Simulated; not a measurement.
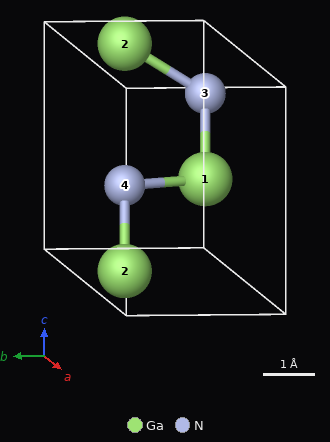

The input geometry (ball-and-stick view of the cell of the calculation, seen at an oblique angle; atoms are numbered from 1 in the order of the input). Near neighbours in the crystal (not all of them lie inside the picture): Ga has 4 N at 1.93 Å; N has 4 Ga at 1.93 Å.

Single-point calculation of GaN

GaN (P6₃mc, 4 atoms in the cell), computed with DFT, LDA, plane waves, PAW, spin-polarised.

The structure derives from a Materials Project entry. Some settings of this run were made unusual or wrong on purpose. Figures and captions count atoms from 1; the log counts them from 0 in places.

The input
```yaml
crystal:
  lattice:
    - [3.1517989841, 0.0, 0.0]
    - [-1.5758994921, 2.7295379879, 0.0]
    - [0.0, 0.0, 5.1384824027]
  atoms:
    - { symbol: Ga, position: [0.6666666667, 0.3333333333, 0.4992976319] }
    - { symbol: Ga, position: [0.3333333333, 0.6666666667, 0.9992976319] }
    - { symbol: "N", position: [0.6666666667, 0.3333333333, 0.8757023681] }
    - { symbol: "N", position: [0.3333333333, 0.6666666667, 0.3757023681] }
basis:
  ecutwfc: 420
kpoints:
  mp_grid: { grid: [12, 12, 6] }
hamiltonian:
  xc: lda
scf:
  occupations: { method: gaussian, width: 0.02 }
  max_iter: 60
output:
  forces: true
  eigenvalues: true
  stress: true
magnetization:
  spin_polarized: true
  initial_magnetization: 15
```

Command:
```bash
dft run input.yaml --threads 4 --pin off --max-ram 8192MiB --backend cpu --events-out ev --progress --plain --runs-dir out
```

What the program printed
```
Engine: dft, x86_64-unknown-linux-gnu
Pseudopotentials: kind: paw
Pseudopotential: Ga, paw, valence charge 13, recommended cutoff 420 eV (normal), Ga.paw
Pseudopotential: N, paw, valence charge 5, recommended cutoff 420 eV (normal), N.paw
Functional definition: SPW92
  exchange = slater_x
  correlation = pw_c
Crystal: 4 atoms, lattice volume = 44.206 Å³
Basis set: ecut = 420 eV, 845 PW (Γ)
Bands: 31, of which v1, the nominal top of the filled ones, is band 18 counted from 1 (17 counted from 0)
Symmetry: 12 space group operations
Space group: P63mc (ITA 186), of the structure as read, at distance tolerance 3.5e-5 Å
Magnetic group: BNS 186.203 (UNI 1433), of the structure as read, at distance tolerance 3.5e-5 Å
k-points: 76 of 864 (time reversal used)
Non-local potential: Ga, projectors of the file, l = 0: 2, l = 1: 2, l = 2: 3, l = 3: 1
Non-local potential: N, projectors of the file, l = 0: 2, l = 1: 2, l = 2: 1
PAW form: soft (Blöchl's): semilocal exchange-correlation on the pseudo side does not see the compensation charge
PAW frozen core: Ga, regenerated for the run's functional, and the local potential with it (the file was generated under x = pbe(κ = 0.804, μ = 0.2195149727645171), c = pbe(β = 0.06672455060314922))
PAW frozen core: N, regenerated for the run's functional, and the local potential with it (the file was generated under x = pbe(κ = 0.804, μ = 0.2195149727645171), c = pbe(β = 0.06672455060314922))
PAW one-centre angular grid: Ga, 590 points (default); XC on 64 Gauss nodes
PAW one-centre angular grid: N, 110 points (default); XC on 64 Gauss nodes
Initial density: superposition of atomic densities (chi_scale 0.1, normalization cell, long waves kept (reshape's long-wave potential 0.00 eV rms))
Starting moments: Σ|m| = 15 μB on 4 of 4 sites
Initial wavefunctions: pseudopotential atomic-orbital guess
Functional: x = slater, c = lda
SCF iter   1: F=—  HF=-8072.213862 eV  |F-HF|=—  |Δ(HF+E_count)|=         —  Δρ=3.59e-1 (↑3.59e-1 ↓2.91e-1)  dr2=3.23e0  dr2_m=4.24e1  M=15.000 μB ∫|m|=15.000 μB  β_m=1.00  ethr=3.10e-3  ⟨swp⟩=7.8  Hψ=21046  notcnv=0
preconditioner: auto → Kerker (q_TF=auto, 2.637 Å⁻¹)  [metal: Δε(μ)=0.010 eV  Ē_g=23.025 eV  σ=0.020 eV  W_gap=0.28  n_scr=22 (ndim 8)  ℏωp=33.5 eV  f_vac=0.000  D(μ)=2.09/eV (n_scr^D=22)]
spin=Collinear: Kerker preconditioning applied to the charge; magnetization (m = ρ↑ − ρ↓) channel mixes plain (no charge-response kernel on spin).
SCF iter   2: F=—  HF=-8138.069160 eV  |F-HF|=—  |Δ(HF+E_count)|=         —  Δρ=2.64e-1 (↑2.02e-1 ↓2.64e-1)  dr2=5.60e0  dr2_m=2.09e1  M=0.119 μB ∫|m|=1.438 μB  β_m=0.30  ethr=3.10e-3  ⟨swp⟩=2.6  Hψ=10694  notcnv=0  defer=335
Mixer restart at iter 2: flushing history
SCF iter   3: F=—  HF=-8150.646365 eV  |F-HF|=—  |Δ(HF+E_count)|=    1.26e1  Δρ=1.87e-1 (↑1.50e-1 ↓1.87e-1)  dr2=2.61e0  dr2_m=1.10e1  M=0.009 μB ∫|m|=1.037 μB  β_m=0.30  ethr=3.10e-3  ⟨swp⟩=2.5  Hψ=8934  notcnv=0  defer=365
SCF iter   4: F=—  HF=-8156.655920 eV  |F-HF|=—  |Δ(HF+E_count)|=    6.01e0  Δρ=1.28e-1 (↑1.28e-1 ↓1.13e-1)  dr2=2.54e-1  dr2_m=5.80e0  M=0.002 μB ∫|m|=0.769 μB  β_m=0.30  ethr=3.10e-3  ⟨swp⟩=2.3  Hψ=9131  notcnv=0  defer=498
SCF iter   5: F=—  HF=-8160.981392 eV  |F-HF|=—  |Δ(HF+E_count)|=    4.33e0  Δρ=8.78e-2 (↑8.54e-2 ↓8.78e-2)  dr2=1.30e-1  dr2_m=3.01e0  M=0.000 μB ∫|m|=0.592 μB  β_m=0.30  ethr=7.06e-4  ⟨swp⟩=2.5  Hψ=9444  notcnv=0  defer=497
SCF iter   6: F=—  HF=-8162.644423 eV  |F-HF|=—  |Δ(HF+E_count)|=    1.66e0  Δρ=6.25e-2 (↑6.25e-2 ↓6.17e-2)  dr2=1.16e-2  dr2_m=1.56e0  M=0.000 μB ∫|m|=0.457 μB  β_m=0.30  ethr=3.61e-4  ⟨swp⟩=2.0  Hψ=6859  notcnv=0  defer=497
SCF iter   7: F=—  HF=-8163.420109 eV  |F-HF|=—  |Δ(HF+E_count)|=   7.76e-1  Δρ=4.71e-2 (↑4.32e-2 ↓4.71e-2)  dr2=1.25e-2  dr2_m=8.25e-1  M=0.000 μB ∫|m|=0.356 μB  β_m=0.30  ethr=3.22e-5  ⟨swp⟩=2.6  Hψ=9458  notcnv=0  defer=498
SCF iter   8: F=—  HF=-8163.795747 eV  |F-HF|=—  |Δ(HF+E_count)|=   3.76e-1  Δρ=3.39e-2 (↑3.22e-2 ↓3.39e-2)  dr2=2.41e-3  dr2_m=4.42e-1  M=0.000 μB ∫|m|=0.277 μB  β_m=0.30  ethr=3.22e-5  ⟨swp⟩=2.4  Hψ=8261  notcnv=0  defer=498
Mixer restart at iter 8: flushing history
spin-set hold released at iteration 8 (site moments contracting): the magnetisation degrees of freedom join the quasi-Newton model from the next iteration; the mixer history was flushed
SCF iter   9: F=—  HF=-8163.985884 eV  |F-HF|=—  |Δ(HF+E_count)|=   1.90e-1  Δρ=2.48e-2 (↑2.38e-2 ↓2.48e-2)  dr2=9.66e-4  dr2_m=2.39e-1  M=0.000 μB ∫|m|=0.217 μB  β_m=0.65  ethr=6.70e-6  ⟨swp⟩=2.0  Hψ=8606  notcnv=0  defer=498
SCF iter  10: F=—  HF=-8164.188167 eV  |F-HF|=—  |Δ(HF+E_count)|=   2.02e-1  Δρ=1.97e-3 (↑1.97e-3 ↓1.95e-3)  dr2=5.80e-5  dr2_m=1.54e-3  M=0.000 μB ∫|m|=0.034 μB  β_m=0.82  ethr=2.68e-6  ⟨swp⟩=3.0  Hψ=9922  notcnv=0  defer=498
SCF iter  11: F=—  HF=-8164.189433 eV  |F-HF|=—  |Δ(HF+E_count)|=   1.27e-3  Δρ=7.06e-4 (↑7.06e-4 ↓6.32e-4)  dr2=1.29e-4  dr2_m=1.33e-4  M=0.000 μB ∫|m|=0.010 μB  β_m=0.80  ethr=1.61e-7  ⟨swp⟩=2.5  Hψ=10177  notcnv=0  defer=501
SCF iter  12: F=—  HF=-8164.189376 eV  |F-HF|=—  |Δ(HF+E_count)|=   5.67e-5  Δρ=2.52e-4 (↑2.38e-4 ↓2.52e-4)  dr2=2.72e-5  dr2_m=1.30e-5  M=0.000 μB ∫|m|=0.003 μB  β_m=0.69  ethr=1.61e-7  ⟨swp⟩=2.1  Hψ=8206  notcnv=0  defer=501
SCF iter  13: F=—  HF=-8164.189346 eV  |F-HF|=—  |Δ(HF+E_count)|=   3.03e-5  Δρ=9.28e-5 (↑9.28e-5 ↓8.88e-5)  dr2=3.72e-6  dr2_m=1.78e-6  M=0.000 μB ∫|m|=0.001 μB  β_m=0.84  ethr=7.56e-8  ⟨swp⟩=2.0  Hψ=6451  notcnv=0  defer=501
SCF iter  14: F=—  HF=-8164.189342 eV  |F-HF|=—  |Δ(HF+E_count)|=   3.74e-6  Δρ=2.23e-5 (↑1.41e-5 ↓2.23e-5)  dr2=3.59e-7  dr2_m=5.23e-8  M=0.000 μB ∫|m|=0.000 μB  β_m=0.86  ethr=1.03e-8  ⟨swp⟩=2.1  Hψ=6885  notcnv=0  defer=501
SCF iter  15: F=—  HF=-8164.189342 eV  |F-HF|=—  |Δ(HF+E_count)|=   1.37e-7  Δρ=2.77e-6 (↑2.62e-6 ↓2.77e-6)  dr2=1.23e-8  dr2_m=3.01e-10  M=0.000 μB ∫|m|=0.000 μB  β_m=0.93  ethr=2.78e-10  ⟨swp⟩=7.4  Hψ=20804  notcnv=0
SCF iter  16: F=-8164.189342 eV  HF=-8164.189342 eV  |F-HF|=4.82e-11  |Δ(HF+E_count)|=   1.78e-9  Δρ=3.50e-7 (↑3.50e-7 ↓3.36e-7)  dr2=2.14e-10  dr2_m=1.21e-11  M=0.000 μB ∫|m|=0.000 μB  ethr=3.40e-11  ⟨swp⟩=3.0  Hψ=10560  notcnv=0
SCF 1 converged in 16 iterations: F = -8164.189342 eV  dr2 = 2.14e-10
  greatest PAW one-centre occupation: 0.996 electrons in one spin orbital (limit 2), on the Ga atom at site 0 (counted from 0), in its partial waves of l = 2
```

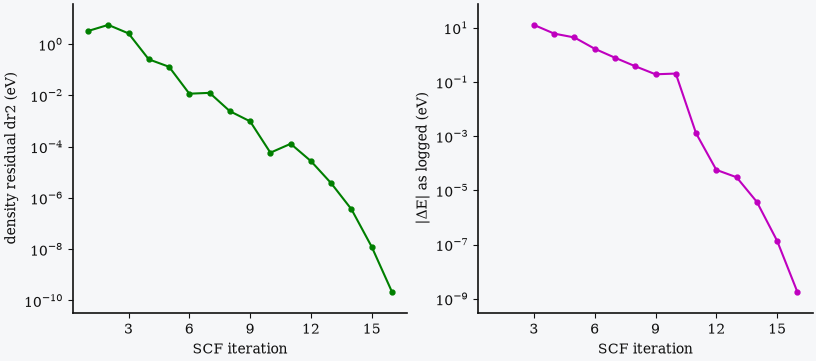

Convergence of the self-consistent field: density residual dr2 and size of the energy change against the SCF iteration. The residual comes down, with one marked jump up, by a factor of about 2, at step 11.

```
WARN: the starting moments were not kept: the SCF closed with an absolute magnetisation of 3.0e-6 μB, where they sum to 15 μB in size (4 sites). That is at most 0.1 of that sum. Measured as dr2_m measures the in/out step, that magnetisation stands 1.7e-12 eV from none, at or under the dr2_threshold of 1.0e-7 eV: it is no larger than a step whose dr2_m would equal this threshold. The system may hold no moment; this SCF shows only that its start led to no more than that. To try another start: raise the starting moments (crystal.atoms[].spin, magnetization.per_species, magnetization.initial_magnetization, or on a non-collinear deck that types none of these the spinor_matrix: blocks that start its atoms; where the total moment is fixed, keep their sum and leave initial_magnetization as it is; typed ones take the place of any that the run laid by itself, positive ones on a crystal's lanthanoids without a Hubbard term where scf.initial_density.shell_occupations: [] is typed) or, if the notice of its spin-set hold's release reads "site moments contracting" or "site moments show no strong build", lengthen the hold (scf.mixing.spin_hold: { on: { confirm: 4 } }). Each may lead to a state that holds a moment. A second SCF, from the converged charge density, with the starting moments and any scf.initial_density.shell_occupations laid on it anew, would have followed, and was not run: the deck does not ask for one (magnetization.retry_lost_moments is false, the default). To let it run, set magnetization.retry_lost_moments: true and run the deck again, where that key's refused combinations let it; where memory then withholds it, that run's warning says so.
SCF converged after 16 iterations
Magnetization: 0.0000 μB (18.0000 up, 18.0000 down)
Absolute magnetization: 0.0000 μB (∫|ρ↑−ρ↓|, with the PAW one-centre terms)
Spin contamination: 0.0000 ħ² per cell (⟨S²⟩ above its minimum at these occupations)
Per-site moments (μB) at R_I (Å): [(5.03528048955927e-8, 0.7950257627925148), (5.035280491969137e-8, 0.7950257627925149), (-7.05583636324105e-7, 0.7950257627925149), (-7.055836362872934e-7, 0.7950257627925148)]
Free energy (F): -8164.189342 eV
Harris-Foulkes:  -8164.189342 eV  (|F-HF|=4.82e-11)
Internal energy: -8164.189342 eV  (E = F + TS)
E sigma→0 (E₀):  -8164.189342 eV
Fermi energy:    10.903593 eV
--- Per-component energies (eV) ---
  E_band       = -8.941351
  E_kinetic    = 496.113684
  E_local      = -3859.084203  (includes V_loc(G=0)·N_el)
  E_nonlocal   = 955.469276
  E_hartree    = 1774.934573
  E_xc         = -256.475639
  E_vxc        = -269.440940  (∫ρ·V_xc dr)
  E_paw        = -4070.212961  (= ΣΔE_a)
  E_vpaw       = -881.868094  (= ΣTr[D̂ρ^β])
  E_aug_tail   = 0.000032  (compensation charges beyond the density's cutoff)
  E_ewald      = -3208.551153
  E_core_change = 3.617048  (= ΣΔE_core)
  E_smearing   = -0.000000  (= −TS)
  E_closure    = 0.000000  (closes the sum)
  Σ components = -8164.189342   (vs F -8164.189342, Δ=0.00e0)
--- Forces (eV/Å), atoms counted from 1 ---
  atom   1  Ga     0.00000000     0.00000000     0.00000571
  atom   2  Ga    -0.00000000    -0.00000000     0.00000571
  atom   3  N      0.00000000     0.00000000    -0.00000482
  atom   4  N     -0.00000000    -0.00000000    -0.00000482
  max |Σ_I F_I| component: 1.79e-6 eV/Å
--- Stress (GPa, compression-positive) ---
       -0.005100       0.000000       0.000000
        0.000000      -0.005100       0.000000
        0.000000       0.000000      -0.005055
  P = ⅓ Tr σ = -0.0051 GPa (-0.051 kbar)
--- Band table (eV; the first three rows and the last of 152) ---
  k-point 0 ↑: bands = ["-6.3061", "-5.3456", "-3.7871", "-3.7702", "-3.7702", "-3.7038", "-3.7038", "-3.4939", "-3.4939", "-3.3865", "-3.3865", "-2.0137", "2.4779", "8.7547", "8.7547", "9.7862", "9.8393", "9.8393", "11.9678", "14.2116", "19.0522", "19.7452", "19.7452", "20.5705", "21.6175", "21.6175", "24.4074", "25.5847", "25.5847", "27.7747", "27.7747"]
  k-point 1 ↑: bands = ["-6.2198", "-5.3758", "-3.7687", "-3.7687", "-3.7651", "-3.7109", "-3.7109", "-3.4840", "-3.4840", "-3.3912", "-3.3912", "-2.3383", "3.0338", "8.8241", "8.8241", "8.9931", "9.7630", "9.7630", "12.6170", "14.2681", "18.8586", "19.7783", "19.7783", "19.9194", "21.3555", "21.3555", "24.7127", "25.9624", "25.9624", "27.8742", "28.2460"]
  k-point 2 ↑: bands = ["-5.9895", "-5.4862", "-3.7621", "-3.7621", "-3.7285", "-3.7285", "-3.6708", "-3.4592", "-3.4592", "-3.4059", "-3.4059", "-2.9461", "4.3312", "7.5317", "9.0156", "9.0156", "9.5581", "9.5581", "13.5947", "14.3652", "18.4521", "18.8615", "19.9303", "19.9303", "20.8004", "20.8004", "25.3467", "26.9911", "26.9911", "27.1464", "29.0503"]
  k-point 75 ↓: bands = ["-5.1663", "-5.1663", "-3.6425", "-3.6425", "-3.6244", "-3.6244", "-3.4732", "-3.4732", "-3.4453", "-3.4453", "-1.5080", "-1.5080", "3.4464", "3.4464", "5.4199", "5.4199", "8.2744", "8.2744", "16.3251", "16.3251", "17.0943", "17.0943", "18.9920", "18.9920", "23.8042", "23.8042", "24.1620", "24.1620", "27.9771", "27.9771", "32.4760"]
```

What the run reported

| quantity | value |
| --- | --- |
| outcome | converged |
| space group (tolerance 0.01 Å) | P6₃mc (186) |
| electrons treated | 36 |
| free energy | −8164.1893 eV |
| Fermi energy | 10.904 eV |
| gap on the k-point mesh | 2.13 eV |
| net moment of the cell | 0.00 μB |
| integrated absolute moment | 0.00 μB |
| pressure | −0.01 GPa |
| largest force (length of the vector) | under 0.001 eV/Å |
| hardware | 4 threads of AMD EPYC (Zen 3), 189 GiB of memory available, shared host |
| wall time | 22 s (CPU time 62 s) |
| peak memory | 0.48 GiB |

Notes

This input holds a deliberate fault: an impossible spin (`magnetization`). It did no harm here: the run converged to the energy of the sound run within 1 meV per atom. The program warns: some starting moments were not kept.
